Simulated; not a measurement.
# AlHO (singlet): correlated methods under varied settings at scale of all distances = 1.117

Aim: run AlHO (singlet) at one geometry under a spread of methods and options, and see what each costs and gives.

Computed with an electronic-structure code, Gaussian basis. Level: the settings change from run to run.

27 further runs of the same task are left out: 18 for a known fault of the program, 5 that didn't finish, 4 set aside as unsound or not needed.

## Step 1: What is computed

The geometry derives from a PBE0/def2-TZVP stationary point (not a proven minimum). All distances are scaled together.

3 atoms, charge 0, spin multiplicity 1.

Atoms are counted from 1 here; the program's logs count them from 0.

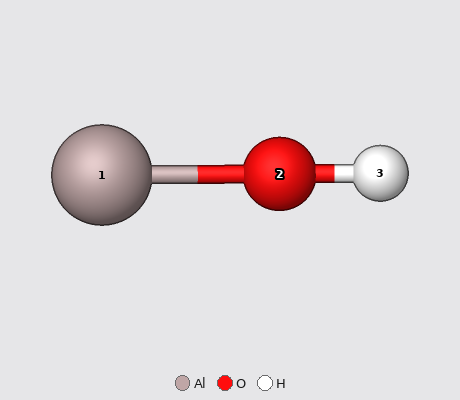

The geometry (aluminium light grey, oxygen red, hydrogen white); atoms are numbered from 1 in the order of the file.

## Step 2: CCSD/6-31G

File in.yaml:

```yaml
crystal:
  periodic: [false, false, false]
  atoms:
    - {symbol: Al, position_ang: [0.000000, 0.000000, 1.600652]}
    - {symbol: O, position_ang: [0.000000, 0.000000, -0.269731]}
    - {symbol: H, position_ang: [0.000000, 0.000000, -1.330921]}
basis:
  gaussian: {orbitals: 6-31G}
magnetization: {spin_polarized: true, initial_magnetization: 0}
hamiltonian: {xc: {name: PBE0}}
correlation: {method: ccsd, electrons: all}
```

Launch:

```bash
$ dft run in.yaml --threads 1 --pin off --events-out ev --progress --plain --max-ram 2393MiB
```

Standard output:

```text
Functional definition: PBE0
  name "PBE0"
  cite "Adamo & Barone, J. Chem. Phys. 110, 6158 (1999) doi:10.1063/1.478522"
  cite "Perdew, Burke & Ernzerhof, Phys. Rev. Lett. 77, 3865 (1996) doi:10.1103/PhysRevLett.77.3865"
  parent pbe
  parameter a = 0.25
  parameter kappa = 0.804
  parameter beta = 0.06672455060314922
  exchange = (1 - a)*pbe_x(kappa = kappa, mu = beta*pi^2/3) + a*exact_x
  correlation = pbe_c(beta = beta)
245 factors; integrals over basis functions are off by at most 2.4e-4 eV
mean field evaluation 1: about -8648.3084 eV, gradient 3.8e1 eV
mean field evaluation 2: about -8648.3037 eV, gradient 3.8e1 eV
mean field evaluation 4: about -8653.4578 eV, gradient 7.7e0 eV
mean field evaluation 8: about -8654.0160 eV, gradient 3.5e-2 eV
mean field evaluation 16: about -8563.0315 eV, gradient 6.1e1 eV
mean field evaluation 32: about -8632.1289 eV, gradient 1.8e1 eV
mean field -8654.01602730 eV, -318.0292231005 hartree, gradient 5.1e-6 eV, S^2 0.000000; 0 other end points of the search recorded, 0 dependent functions left out
reference -8634.83385278 eV, -317.3242911892 hartree; 11, 11 occupied and 13, 13 virtual orbitals, 245 factors
second order -4.95417088 eV of doubles, -0.23756509 eV of singles
cycle   1  -4.69659258 eV  change    4.9e-1 eV  update   1.3e-1
cycle   2  -4.99503806 eV  change   -3.0e-1 eV  update   7.1e-2
cycle   3  -5.09649032 eV  change   -1.0e-1 eV  update   1.6e-2
cycle   4  -5.09948118 eV  change   -3.0e-3 eV  update   3.2e-3
cycle   5  -5.10059064 eV  change   -1.1e-3 eV  update   9.7e-4
cycle   6  -5.10055660 eV  change    3.4e-5 eV  update   2.8e-4
cycle   7  -5.10039954 eV  change    1.6e-4 eV  update   1.2e-4
cycle   8  -5.10039822 eV  change    1.3e-6 eV  update   3.3e-5
cycle   9  -5.10038989 eV  change    8.3e-6 eV  update   1.4e-5
Total energy: -8639.93424267 eV, -317.5117270604 hartree
```

Wall time 1.5 s (1 thread of AMD EPYC 7R43, shared host).

From the report: ⟨S²⟩ of the determinant 0.000 (pure singlet: 0.00); correlation -5.1004 eV; T1 0.008; largest double amplitude 0.10. The orbitals are Kohn-Sham ones, so correlation energy and T1 don't compare with those on Hartree-Fock orbitals.

## Step 3: CCSDT on RHF/6-31G

Changes to in.yaml since step 2:

```diff
@@ -8,4 +8,6 @@
   gaussian: {orbitals: 6-31G}
-magnetization: {spin_polarized: true, initial_magnetization: 0}
-hamiltonian: {xc: {name: PBE0}}
-correlation: {method: ccsd, electrons: all}
+magnetization: {spin_polarized: false}
+correlation: {method: ccsdt, electrons: valence}
+accuracy: high
+scf: {lower_state_search: off}
+output: {forces: true}
```

Launched as before.

Standard output:

```text
Functional definition: HF
  name "HF"
  cite "Fock, Z. Phys. 61, 126 (1930) doi:10.1007/BF01340294"
  parent pbe
  exchange = exact_x
  correlation = 0
these checks for a lower state are left out or cut short: starts, cluster_reference, orbital_swaps, neighbouring_geometries, increment
463 factors; integrals over basis functions are off by at most 3.6e-9 eV
mean field evaluation 1: about -8631.9504 eV, gradient 3.9e1 eV
mean field evaluation 2: about -8631.9531 eV, gradient 3.9e1 eV
mean field evaluation 4: about -8635.1247 eV, gradient 1.6e0 eV
mean field evaluation 8: about -8635.1420 eV, gradient 1.1e-1 eV
mean field evaluation 16: about -8635.1421 eV, gradient 2.0e-8 eV
mean field -8635.14208119 eV, -317.3356183743 hartree, gradient 2.0e-8 eV, S^2 0.000000; 0 other end points of the search recorded, 0 dependent functions left out
6 core orbitals not correlated: weight in the atoms' cores, before any rotation towards them, 1.000 or more for the frozen orbitals, at most 0.000 for the correlated occupied ones
reference -8635.14208119 eV, -317.3356183743 hartree; 5, 5 occupied and 13, 13 virtual orbitals, 463 factors
second order -4.38460810 eV of doubles, -0.00000000 eV of singles
cycle   1  -4.38331934 eV  change    1.3e-3 eV  update   1.1e-1
cycle   2  -4.63452935 eV  change   -2.5e-1 eV  update   6.8e-2
cycle   3  -4.81349560 eV  change   -1.8e-1 eV  update   3.6e-2
cycle   4  -4.82121823 eV  change   -7.7e-3 eV  update   1.2e-2
cycle   5  -4.81373713 eV  change    7.5e-3 eV  update   6.8e-3
cycle   6  -4.81638254 eV  change   -2.6e-3 eV  update   3.2e-3
cycle   7  -4.81767721 eV  change   -1.3e-3 eV  update   9.6e-4
cycle   8  -4.81723039 eV  change    4.5e-4 eV  update   4.3e-4
cycle   9  -4.81720443 eV  change    2.6e-5 eV  update   1.4e-4
cycle  10  -4.81731866 eV  change   -1.1e-4 eV  update   9.3e-5
cycle  11  -4.81726358 eV  change    5.5e-5 eV  update   3.4e-5
cycle  12  -4.81726945 eV  change   -5.9e-6 eV  update   1.3e-5
cycle  13  -4.81727048 eV  change   -1.0e-6 eV  update   5.6e-6
cycle  14  -4.81726850 eV  change    2.0e-6 eV  update   1.6e-6
cycle  15  -4.81726822 eV  change    2.8e-7 eV  update   6.8e-7
cycle  16  -4.81726842 eV  change   -1.9e-7 eV  update   2.4e-7
cycle  17  -4.81726854 eV  change   -1.2e-7 eV  update   1.0e-7
cycle  18  -4.81726860 eV  change   -5.6e-8 eV  update   4.6e-8
cycle  19  -4.81726827 eV  change    3.2e-7 eV  update   7.4e-8
cycle  20  -4.81726822 eV  change    4.7e-8 eV  update   2.8e-8
cycle  21  -4.81726820 eV  change    2.8e-8 eV  update   1.4e-8
cycle  22  -4.81726819 eV  change    4.4e-9 eV  update   7.1e-9
cycle  23  -4.81726819 eV  change   -1.1e-9 eV  update   2.8e-9
cycle  24  -4.81726819 eV  change    1.4e-9 eV  update   1.6e-9
cycle  25  -4.81726819 eV  change  -3.1e-10 eV  update  6.7e-10
the calculation of the forces begins
Total energy: -8639.95934939 eV, -317.5126497152 hartree
Atom 0 at     0.000000     0.000000     1.600652 Å, force     0.000000    -0.000000    -2.623536 eV/Å
Atom 1 at     0.000000     0.000000    -0.269731 Å, force    -0.000000    -0.000000    -0.945953 eV/Å
Atom 2 at     0.000000     0.000000    -1.330921 Å, force     0.000000     0.000000     3.569489 eV/Å
Dipole moment:     0.000000     0.000000    -0.057444 e Å
Checks for a lower state left out: starts, cluster_reference, orbital_swaps, neighbouring_geometries, increment
```

It took 2.8 s on 1 thread of AMD EPYC 7R43, shared host.

From the report: correlation -4.8173 eV; T1 0.027; largest double amplitude 0.10.

## Step 4: MRCISD+Q(2,2)/6-31G

File in.yaml:

```yaml
crystal:
  periodic: [false, false, false]
  atoms:
    - {symbol: Al, position_ang: [0.000000, 0.000000, 1.600652]}
    - {symbol: O, position_ang: [0.000000, 0.000000, -0.269731]}
    - {symbol: H, position_ang: [0.000000, 0.000000, -1.330921]}
basis:
  gaussian: {orbitals: 6-31G, fitting: {mean_field: def2-universal-jkfit}, point_charges: [{charge: 0.50, position_ang: [4.609, 0.417, -0.697]}]}
correlation: {method: fic_mrcisd_q, electrons: outside_noble_gas, active_space: {window: {electrons: 2, orbitals: 2}}}
```

The command is unchanged.

Standard output:

```text
Functional definition: HF
  name "HF"
  cite "Fock, Z. Phys. 61, 126 (1930) doi:10.1007/BF01340294"
  parent pbe
  exchange = exact_x
  correlation = 0
223 factors; integrals over basis functions are off by at most 3.2e-2 eV
mean field evaluation 1: about -8631.9669 eV, gradient 3.9e1 eV
mean field evaluation 2: about -8633.1125 eV, gradient 3.3e1 eV
mean field evaluation 4: about -8635.1687 eV, gradient 3.5e-1 eV
mean field -8635.16987247 eV, -317.3366396850 hartree, gradient 1.2e-6 eV, S^2 0.000000; 0 other end points of the search recorded, 0 dependent functions left out
reference -8635.16987247 eV, -317.3366396850 hartree; 11, 11 occupied and 13, 13 virtual orbitals, 223 factors
state -8635.81144622 eV, -317.3602170855 hartree
contracted CI cycle   1: correlation 0.00000000 eV, 0.0000000000 hartree, residual 1.74e1 eV
contracted CI cycle   2: correlation -3.53501060 eV, -0.1299092434 hartree, residual 3.57e0 eV
contracted CI cycle   3: correlation -3.78354688 eV, -0.1390427834 hartree, residual 1.34e0 eV
contracted CI cycle   4: correlation -3.81539251 eV, -0.1402130887 hartree, residual 4.17e-1 eV
contracted CI cycle   5: correlation -3.81920642 eV, -0.1403532472 hartree, residual 1.69e-1 eV
contracted CI cycle   6: correlation -3.81984271 eV, -0.1403766303 hartree, residual 6.83e-2 eV
contracted CI cycle   7: correlation -3.81994320 eV, -0.1403803234 hartree, residual 2.92e-2 eV
contracted CI cycle   8: correlation -3.81996150 eV, -0.1403809958 hartree, residual 1.24e-2 eV
contracted CI cycle   9: correlation -3.81996451 eV, -0.1403811063 hartree, residual 5.13e-3 eV
contracted CI cycle  10: correlation -3.81996499 eV, -0.1403811239 hartree, residual 1.90e-3 eV
contracted CI cycle  11: correlation -3.81996505 eV, -0.1403811262 hartree, residual 7.11e-4 eV
state -8635.81144622 eV, -317.3602170855 hartree; corrected -8639.94155723 eV, -317.5119958654 hartree
state -8635.48724459 eV, -317.3483028950 hartree
contracted CI cycle   1: correlation 0.00000000 eV, 0.0000000000 hartree, residual 1.87e1 eV
contracted CI cycle   2: correlation -3.84092844 eV, -0.1411515168 hartree, residual 3.29e0 eV
contracted CI cycle   3: correlation -4.07875922 eV, -0.1498916365 hartree, residual 1.38e0 eV
contracted CI cycle   4: correlation -4.11571307 eV, -0.1512496655 hartree, residual 4.32e-1 eV
contracted CI cycle   5: correlation -4.12034802 eV, -0.1514199968 hartree, residual 1.55e-1 eV
contracted CI cycle   6: correlation -4.12085718 eV, -0.1514387083 hartree, residual 5.37e-2 eV
contracted CI cycle   7: correlation -4.12092052 eV, -0.1514410360 hartree, residual 1.77e-2 eV
contracted CI cycle   8: correlation -4.12092807 eV, -0.1514413133 hartree, residual 6.65e-3 eV
contracted CI cycle   9: correlation -4.12092927 eV, -0.1514413572 hartree, residual 2.53e-3 eV
contracted CI cycle  10: correlation -4.12092940 eV, -0.1514413623 hartree, residual 8.59e-4 eV
state -8635.48724459 eV, -317.3483028950 hartree; corrected -8639.91407555 eV, -317.5109859324 hartree
state -8635.81144622 eV, -317.3602170855 hartree; corrected -8639.94155723 eV, -317.5119958654 hartree
Total energy: -8639.94155723 eV, -317.5119958654 hartree
```

Wall time 0.63 s (1 thread of AMD EPYC 7R43, shared host).

From the report: 4 determinants; active occupations 1.97, 0.03.

## Step 5: CCSD on RHF/def2-TZVP

File in.yaml:

```yaml
crystal:
  periodic: [false, false, false]
  atoms:
    - {symbol: Al, position_ang: [0.000000, 0.000000, 1.600652]}
    - {symbol: O, position_ang: [0.000000, 0.000000, -0.269731]}
    - {symbol: H, position_ang: [0.000000, 0.000000, -1.330921]}
basis:
  gaussian: {orbitals: def2-TZVP}
magnetization: {spin_polarized: false}
correlation: {method: ccsd, electrons: all}
output: {forces: true}
```

Same command.

Standard output:

```text
Functional definition: HF
  name "HF"
  cite "Fock, Z. Phys. 61, 126 (1930) doi:10.1007/BF01340294"
  parent pbe
  exchange = exact_x
  correlation = 0
484 factors; integrals over basis functions are off by at most 9.6e-4 eV
mean field evaluation 1: about -8633.7145 eV, gradient 4.2e1 eV
mean field evaluation 2: about -8633.7204 eV, gradient 4.2e1 eV
mean field evaluation 4: about -8637.2870 eV, gradient 2.1e0 eV
mean field evaluation 8: about -8637.3137 eV, gradient 1.5e-1 eV
mean field evaluation 16: about -8637.3051 eV, gradient 5.2e-1 eV
mean field -8637.31385067 eV, -317.4154294307 hartree, gradient 7.8e-6 eV, S^2 0.000000; 0 other end points of the search recorded, 0 dependent functions left out
reference -8637.31385067 eV, -317.4154294307 hartree; 11, 11 occupied and 63, 63 virtual orbitals, 484 factors
second order -12.04999177 eV of doubles, -0.00000000 eV of singles
cycle   1  -11.96144513 eV  change    8.9e-2 eV  update   9.3e-2
cycle   2  -12.24572941 eV  change   -2.8e-1 eV  update   3.5e-2
cycle   3  -12.34893909 eV  change   -1.0e-1 eV  update   2.1e-2
cycle   4  -12.33284931 eV  change    1.6e-2 eV  update   4.9e-3
cycle   5  -12.33050520 eV  change    2.3e-3 eV  update   2.3e-3
cycle   6  -12.33146240 eV  change   -9.6e-4 eV  update   9.1e-4
cycle   7  -12.33118045 eV  change    2.8e-4 eV  update   3.7e-4
cycle   8  -12.33111966 eV  change    6.1e-5 eV  update   1.0e-4
cycle   9  -12.33115458 eV  change   -3.5e-5 eV  update   3.0e-5
cycle  10  -12.33115760 eV  change   -3.0e-6 eV  update   8.3e-6
the calculation of the forces begins
Total energy: -8649.64500827 eV, -317.8685911140 hartree
Atom 0 at     0.000000     0.000000     1.600652 Å, force     0.000000    -0.000000    -3.383322 eV/Å
Atom 1 at     0.000000     0.000000    -0.269731 Å, force    -0.000000    -0.000000    -0.916810 eV/Å
Atom 2 at     0.000000     0.000000    -1.330921 Å, force     0.000000     0.000000     4.300131 eV/Å
Dipole moment:     0.000000     0.000000     0.012811 e Å
```

Wall time 10 s (1 thread of AMD EPYC 7R43, shared host); peak memory 0.25 GiB.

From the report: correlation -12.3312 eV; T1 0.013; largest double amplitude 0.10.

## Step 6: MP2 on UHF/def2-SVP

Changes to in.yaml since step 5:

```diff
@@ -7,5 +7,4 @@
 basis:
-  gaussian: {orbitals: def2-TZVP}
-magnetization: {spin_polarized: false}
-correlation: {method: ccsd, electrons: all}
-output: {forces: true}
+  gaussian: {orbitals: def2-SVP}
+magnetization: {spin_polarized: true, initial_magnetization: 0}
+correlation: {method: mp2, electrons: valence}
```

Same command.

Standard output:

```text
Functional definition: HF
  name "HF"
  cite "Fock, Z. Phys. 61, 126 (1930) doi:10.1007/BF01340294"
  parent pbe
  exchange = exact_x
  correlation = 0
339 factors; integrals over basis functions are off by at most 1.7e-3 eV
mean field evaluation 1: about -8629.1400 eV, gradient 2.8e1 eV
mean field evaluation 2: about -8629.1516 eV, gradient 2.8e1 eV
mean field evaluation 4: about -8632.3538 eV, gradient 1.3e0 eV
mean field evaluation 8: about -8632.3829 eV, gradient 1.6e-4 eV
mean field evaluation 16: about -8632.3433 eV, gradient 4.7e-1 eV
mean field evaluation 32: about -8631.1974 eV, gradient 4.8e0 eV
mean field -8632.38291973 eV, -317.2342210610 hartree, gradient 1.2e-6 eV, S^2 0.000000; 4 other end points of the search recorded, 0 dependent functions left out
6 core orbitals not correlated: weight in the atoms' cores, before any rotation towards them, 1.000 or more for the frozen orbitals, at most 0.000 for the correlated occupied ones
reference -8632.38291973 eV, -317.2342210610 hartree; 5, 5 occupied and 26, 26 virtual orbitals, 339 factors
second order -6.58582604 eV of doubles, -0.00000000 eV of singles
Total energy: -8638.96874578 eV, -317.4762457039 hartree
```

Wall time 0.51 s (1 thread of AMD EPYC 7R43, shared host).

From the report: ⟨S²⟩ of the determinant 0.000 (pure singlet: 0.00).

## Step 7: BCCD on UHF/6-31++G**

Changes to in.yaml since step 6:

```diff
@@ -7,4 +7,5 @@
 basis:
-  gaussian: {orbitals: def2-SVP}
+  gaussian: {orbitals: "6-31++G**"}
 magnetization: {spin_polarized: true, initial_magnetization: 0}
-correlation: {method: mp2, electrons: valence}
+correlation: {method: bccd, electrons: outside_noble_gas}
+output: {forces: true}
```

Same command.

Standard output:

```text
Functional definition: HF
  name "HF"
  cite "Fock, Z. Phys. 61, 126 (1930) doi:10.1007/BF01340294"
  parent pbe
  exchange = exact_x
  correlation = 0
405 factors; integrals over basis functions are off by at most 6.8e-4 eV
mean field evaluation 1: about -8632.1889 eV, gradient 3.1e1 eV
mean field evaluation 2: about -8632.2006 eV, gradient 3.1e1 eV
mean field evaluation 4: about -8636.0564 eV, gradient 1.5e0 eV
mean field evaluation 8: about -8636.0900 eV, gradient 9.6e-2 eV
mean field evaluation 16: about -8636.0676 eV, gradient 3.4e-1 eV
mean field evaluation 32: about -8635.8796 eV, gradient 1.3e0 eV
mean field evaluation 64: about -8631.4575 eV, gradient 7.1e-4 eV
mean field evaluation 96: about -8630.7483 eV, gradient 8.3e-3 eV
mean field evaluation 128: about -8630.8480 eV, gradient 6.7e-2 eV
mean field -8636.09015543 eV, -317.3704594600 hartree, gradient 3.1e-6 eV, S^2 0.000000; 4 other end points of the search recorded, 0 dependent functions left out
6 core orbitals not correlated: weight in the atoms' cores, before any rotation towards them, 1.000 or more for the frozen orbitals, at most 0.000 for the correlated occupied ones
reference -8636.09015543 eV, -317.3704594600 hartree; 5, 5 occupied and 37, 37 virtual orbitals, 405 factors
second order -6.75911742 eV of doubles, -0.00000000 eV of singles
cycle   1  -6.74796004 eV  change    1.1e-2 eV  update   1.0e-1
cycle   2  -6.99070590 eV  change   -2.4e-1 eV  update   4.2e-2
cycle   3  -7.09160606 eV  change   -1.0e-1 eV  update   2.4e-2
cycle   4  -7.08680308 eV  change    4.8e-3 eV  update   5.4e-3
cycle   5  -7.08403101 eV  change    2.8e-3 eV  update   2.0e-3
cycle   6  -7.08399889 eV  change    3.2e-5 eV  update   7.3e-4
cycle   7  -7.08355570 eV  change    4.4e-4 eV  update   3.5e-4
cycle   8  -7.08333232 eV  change    2.2e-4 eV  update   1.1e-4
cycle   9  -7.08333900 eV  change   -6.7e-6 eV  update   3.5e-5
cycle  10  -7.08334304 eV  change   -4.0e-6 eV  update   9.3e-6
cycle  11  -7.08334161 eV  change    1.4e-6 eV  update   3.2e-6
cycle  12  -7.08334382 eV  change   -2.2e-6 eV  update   1.1e-6
cycle  13  -7.08334363 eV  change    2.0e-7 eV  update   4.3e-7
cycle  14  -7.08334367 eV  change   -4.2e-8 eV  update   1.5e-7
the calculation of the forces begins
Total energy: -8643.17349910 eV, -317.6307675386 hartree
Atom 0 at     0.000000     0.000000     1.600652 Å, force     0.000000     0.000000    -2.833394 eV/Å
Atom 1 at     0.000000     0.000000    -0.269731 Å, force    -0.000000     0.000000    -1.494220 eV/Å
Atom 2 at     0.000000     0.000000    -1.330921 Å, force    -0.000000     0.000000     4.327614 eV/Å
Dipole moment:    -0.000000    -0.000000     0.075565 e Å
```

Wall time 7 s (1 thread of AMD EPYC 7R43, shared host).

From the report: ⟨S²⟩ of the determinant 0.000 (pure singlet: 0.00); correlation -7.0833 eV; largest double amplitude 0.07.

## Step 8: NEVPT4(SD)(4,3)/6-31G

File in.yaml:

```yaml
crystal:
  periodic: [false, false, false]
  atoms:
    - {symbol: Al, position_ang: [0.000000, 0.000000, 1.600652]}
    - {symbol: O, position_ang: [0.000000, 0.000000, -0.269731]}
    - {symbol: H, position_ang: [0.000000, 0.000000, -1.330921]}
basis:
  gaussian: {orbitals: 6-31G, point_charges: [{charge: -1.00, position_ang: [3.375, 0.067, 0.190]}]}
hamiltonian: {pseudopotentials: {relativity: scalar}}
correlation: {method: fic_nevpt4_sd, electrons: outside_noble_gas, active_space: {window: {electrons: 4, orbitals: 3}, states: [{multiplicity: 1, weights: [1, 1, 1]}]}}
```

The command is unchanged.

Standard output:

```text
Functional definition: HF
  name "HF"
  cite "Fock, Z. Phys. 61, 126 (1930) doi:10.1007/BF01340294"
  parent pbe
  exchange = exact_x
  correlation = 0
441 factors; integrals over basis functions are off by at most 1.0e-7 eV
mean field evaluation 1: about -8644.2653 eV, gradient 3.8e1 eV
mean field evaluation 2: about -8644.2678 eV, gradient 3.8e1 eV
mean field evaluation 4: about -8647.3805 eV, gradient 1.7e0 eV
mean field evaluation 8: about -8647.3991 eV, gradient 1.1e-1 eV
mean field -8647.39914322 eV, -317.7860570955 hartree, gradient 2.2e-6 eV, S^2 0.000000; 0 other end points of the search recorded, 0 dependent functions left out
reference -8647.39914322 eV, -317.7860570955 hartree; 11, 11 occupied and 13, 13 virtual orbitals, 441 factors
state -8646.72103109 eV, -317.7611369347 hartree
state -8642.96979006 eV, -317.6232813695 hartree
state -8641.65048989 eV, -317.5747979824 hartree
state -8646.72103109 eV, -317.7611369347 hartree; corrected -8652.00420737 eV, -317.9552900817 hartree
state -8642.96979006 eV, -317.6232813695 hartree; corrected -8646.86550486 eV, -317.7664462478 hartree
state -8641.65048989 eV, -317.5747979824 hartree; corrected -8646.80952842 eV, -317.7643891514 hartree
Total energy: -8648.55974688 eV, -317.8287084936 hartree
Relativity: scalar
```

Run time: 1.8 s. Hardware: 1 thread of AMD EPYC 7R43, shared host.

From the report: 9 determinants; active occupations (of the averaged states) 1.67, 1.67, 0.67.

(Part 1 of 2 ends here.)
